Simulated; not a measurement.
# Formation energy and levels of the antisite B_P in BP (F-43m), part 2 of 2

Wanted: the transition levels of a antisite in BP (F-43m), from a cell of 54 host atoms with 1 P taken out and 1 B put in.

Place-levels on r2SCAN runs: charge-transition levels and formation energies with image-charge correction and potential alignment at the atomic sites.

So far. Step 3 (Placing the levels, r2SCAN): Under r2SCAN the gap is 1.41 eV, (+2/0) -0.10 (outside the gap) (with band filling), (0/−1) 0.21, (−1/−2) 0.70 eV.

## Step 4: Placing the levels, PBEsol

Level of this step: place-levels on PBEsol runs: charge-transition levels and formation energies with image-charge correction and potential alignment at the atomic sites.

PBEsol on the same structure is run to see how far the result rests on the functional, though not on the errors that semilocal functionals share.

qm2.pbesol/input.yaml

```yaml
crystal:
  checkpoint: "../qm2.relax.run"
  host: checkpoint
total_charge: -2
basis:
  ecutwfc: 420
  xc_grid: 2
hamiltonian:
  xc: pbesol
kpoints:
  mp_grid: { grid: [2, 2, 2], shift: [0.5, 0.5, 0.5] }
scf:
  occupations: { method: fermi_dirac, width: 0.01 }
  max_iter: 60
output:
  forces: true
  eigenvalues: true
  charged_corrections:
    epsilon: 9.31
    static_epsilon: 9.42
    defect_position: [0.25, 0.583333, 0.583333]
checkpoint:
  write: "../qm2.pbesol.run"
  compress: false
  write_wavefunctions: false
  write_every: 100000
```

The job ended after 22 s (4 threads of Arm Neoverse V1, shared host; peak memory 2.1 GiB).

levels.pbesol.yaml

```yaml
host:
  run: host.pbesol.run
states: [qm2.pbesol.run, qm1_M1.pbesol.run, q0.pbesol.run, qp2.pbesol.run, q0_M2.pbesol.run, qp2_M2.pbesol.run]
geometry_from:
  qm2.pbesol.run: qm2.relax.run
  qm1_M1.pbesol.run: qm1_M1.relax.run
  q0.pbesol.run: q0.relax.run
  qp2.pbesol.run: qp2.relax.run
  q0_M2.pbesol.run: q0_M2.relax.run
  qp2_M2.pbesol.run: qp2_M2.relax.run
  host.pbesol.run: host.relax.run
chemical_potentials:
  P:
    energy: -740.035931
    dataset: <sha256 of the dataset>
  B:
    energy: -152.668189
    dataset: "<sha256 of the dataset>"
```

Run with:

```bash
dft place-levels levels.pbesol.yaml -- --threads 4 --pin off --max-ram 7536MiB
```

Numbers of over 12 decimals in the logs are rounded to 6 here.

The program printed:

```text
[...]
(0/-1) 0.255 eV above the valence edge, 0.873 eV under the conduction edge
(-1/-2) 0.708 eV above the valence edge, 0.420 eV under the conduction edge
formation energy of charge +2: +3.598 eV with the Fermi level at the valence edge
formation energy of charge 0: +3.337 eV with the Fermi level at the valence edge
formation energy of charge -1: +3.592 eV with the Fermi level at the valence edge
formation energy of charge -2: +4.300 eV with the Fermi level at the valence edge
  edges by pbesol, gap 1.128 eV; the host is sampled to repeats of 19.25 Å
[... the lines on each state left out ...]
```

Run time: 0.35 s. Hardware: 4 threads.

Under PBEsol the gap is 1.13 eV, (+2/0) -0.13 (outside the gap) (with band filling), (0/−1) 0.25, (−1/−2) 0.71 eV; the stage before (r2SCAN) gave a gap of 1.41 eV and levels within 0.04 eV of these.

## Step 5: A changed set-up

A choice is tested by changing it alone.

levels.try0.yaml is levels.point.yaml with these lines changed:

```diff
-epsilon: 9.31
-static_epsilon: 9.42
+epsilon: 500.0
+static_epsilon: 500.0
```

Run with:

```bash
dft place-levels levels.try0.yaml -- --threads 4 --pin off --max-ram 7536MiB
```

The program printed:

```text
(+2/0) 0.000 eV above the valence edge (-0.245 eV without the band-filling correction), 1.408 eV under the conduction edge
(0/-1) 0.042 eV above the valence edge, 1.367 eV under the conduction edge
(-1/-2) 0.192 eV above the valence edge, 1.216 eV under the conduction edge
formation energy of charge +2: +3.576 eV with the Fermi level at the valence edge
formation energy of charge 0: +3.576 eV with the Fermi level at the valence edge
formation energy of charge -1: +3.618 eV with the Fermi level at the valence edge
formation energy of charge -2: +3.810 eV with the Fermi level at the valence edge
vertical -1 to 0: no energy, since no alignment is typed
vertical +2 to 0: no energy, since no alignment is typed
  edges by r2scan, gap 1.408 eV; the host is sampled to repeats of 19.25 Å
[... the lines on each state left out ...]
```

Wall time 0.48 s (4 threads of Arm Neoverse V1, shared host).

The change: a very large dielectric constant, which removes the point-charge term and changes the alignment.

Levels in eV above the valence top; the changed ones are not the defect's:

```
           gap (eV)  (+2/0)  (0/−1)  (−1/−2)
  changed      1.41    0.00    0.04     0.19
as set up      1.41   -0.10    0.21     0.70
```

The largest shift is 0.51 eV, band-filling terms included.

## Step 6: What a wrong or other choice does

The levels are placed again with one choice changed, to see how much they rest on it.

levels.try1.yaml is levels.point.yaml with these lines changed:

```diff
-epsilon: 9.31
-static_epsilon: 9.42
+epsilon: 1.0001
+static_epsilon: 1.0001
```

Run with:

```bash
dft place-levels levels.try1.yaml -- --threads 4 --pin off --max-ram 7536MiB
```

The program printed:

```text
[...]
(0/-1) 1.482 eV above the valence edge (+1.658 eV without the band-filling correction), in the conduction band; not on the lower envelope
[...]
formation energy of charge +2: +3.769 eV with the Fermi level at the valence edge
formation energy of charge 0: +3.576 eV with the Fermi level at the valence edge
formation energy of charge -1: +5.058 eV with the Fermi level at the valence edge
formation energy of charge -2: +6.467 eV with the Fermi level at the valence edge
vertical -1 to 0: no energy, since no alignment is typed
vertical +2 to 0: no energy, since no alignment is typed
  edges by r2scan, gap 1.408 eV; the host is sampled to repeats of 19.25 Å
[... the lines on each state left out ...]
```

Elapsed: 0.48 s, on 4 threads of Arm Neoverse V1, shared host.

The change: no screening of the image charge.

Levels in eV above the valence top; the changed ones are not the defect's:

```
           gap (eV)  (+2/0)  (0/−1)  (−1/−2)
  changed      1.41   -0.10    1.48     1.41
as set up      1.41   -0.10    0.21     0.70
```

The largest shift is 1.27 eV, band-filling terms included.

## Step 7: Side by side

Levels between neighbouring charges, in eV above each run's own valence top:

```
                                                 gap (eV)  (+2/0)  (0/−1)  (−1/−2)  CPU time a state at this stage (restarts are quicker than cold starts)
                     r2SCAN, 2×2×2 shifted mesh      1.41   -0.10    0.21     0.70                                                                 3.2 min
PBEsol on r2SCAN structures, 2×2×2 shifted mesh      1.13   -0.13    0.25     0.71                                                                 2.8 min
```

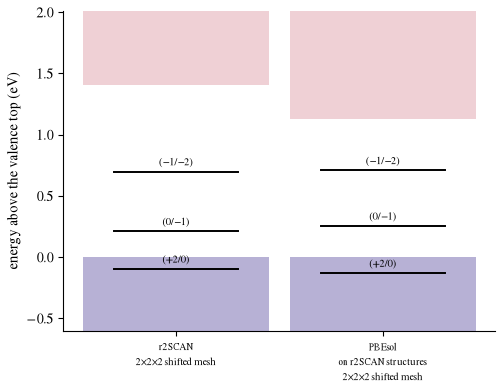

Levels between stable charges at each rung, each against its own band edges (shaded).

## Step 8: Results

| Item | Value |
| --- | --- |
| gap of the host | 1.41 eV (r2SCAN) |
| level (plus 2/0) | 0.10 eV below the valence top (-0.58 eV above the valence top without the band-filling term) |
| level (0/minus 1) | 0.21 eV above the valence top |
| level (minus 1/minus 2) | 0.70 eV above the valence top |
| lowest of the charges placed, just above the valence top (0.02 eV) | 0 |
| lowest of the charges placed, just below the conduction bottom (0.02 eV) | −2 |
| lowest formation energy at mid-gap of the charges run, B-rich | 2.11 eV |
| lowest formation energy at mid-gap of the charges run, P-rich | 4.05 eV |

In words: Of the charges placed (−2, −1, 0 and +2), the lowest changes at 0.21 eV (0/−1) and 0.70 eV (−1/−2) above the valence top, in a gap of 1.41 eV. (0/−1) and (−1/−2) lie nearer to a band edge than the share of the finite-size correction in them (0.49 and 0.85 eV), and that correction holds for a localised charge alone. Charge +1 is missing from the list. Charges below −2 were not placed, so these runs say nothing of levels that involve them. States placed: +2 at 0 μB and 2 μB; 0 at 0 μB and 2 μB; −1 at 1 μB; −2 at 0 μB. Other spin states or structures, where not listed, weren't placed. The program finds carriers beyond a band edge of the host and adds a band-filling term at charge +2 (-0.97 eV); steps to such a charge show no bound level, and a defect level inside a band would be read the same way. Charge +1 was tried but is not among the states placed, since no run of it finished at this stage. The program doubts the alignment of potentials for at least one state, a sign that the cell is small. Limits: r2SCAN makes the gap too small and tends to spread out bound carriers.

[Logs are printed without paths, hosts, clocks, repeated set-up lines and the standing remarks that a program may print on its own settings, such as how far it seeks lower states.]

[Hosts, paths, dates, database ids (printed as entryN), source tags and the programs' standing remarks are cut or masked in the printed files.]

[Where a table of states has a column of steps, it counts the stored structures, which are thinned; the runs took as many ionic steps or more.]

[A defect's name tells the site on which it was built; relaxed atoms can leave that site.]

[For some hosts the program warned that the k-mesh of the response run may be too coarse for force constants and the static dielectric constant; such warnings are not shown here.]
